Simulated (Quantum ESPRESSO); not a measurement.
# Simulated emission lines of RbNO₃

RbNO₃ (space group R3m, No. 160); a = 5.639 Å and c = 10.381 Å. An LDA calculation by Quantum ESPRESSO (a plane-wave cutoff of 544 eV and 6 × 6 × 6 k-points). Each emission line was made from the density of states around the emitting atom, broadened by 0.5 eV (Gaussian, full width), by the core hole's lifetime and by 0.08 eV more for each eV of depth, for the lifetime of the hole that is left in the band, without transition matrix elements; energies count from the valence-band top, not from the core level.

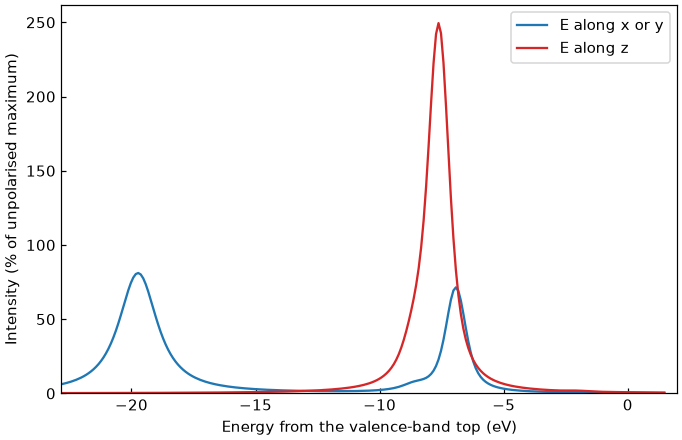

Peaks of over 60 % of a curve's maximum lie at −19.7 and −6.9 eV with E along x or y; −7.6 eV with E along z. The N K line shows p states of N, and light polarised along an axis picks the p orbitals that point along it. The difference between the curves is the anisotropy of these orbitals in the crystal.

Whether RbNO₃ takes this structure at room conditions isn't tested here.

Cost of the run (Quantum ESPRESSO's projwfc.x, projections, LDA, RbNO3, 5 atoms, k-mesh 6×6×6, cutoff 544.2 eV): 1.9 s of wall time on 4 MPI ranks of Arm Neoverse V1, shared host. The earlier runs whose files it reads are not counted.

[This study's Quantum ESPRESSO runs used version 7.5.]
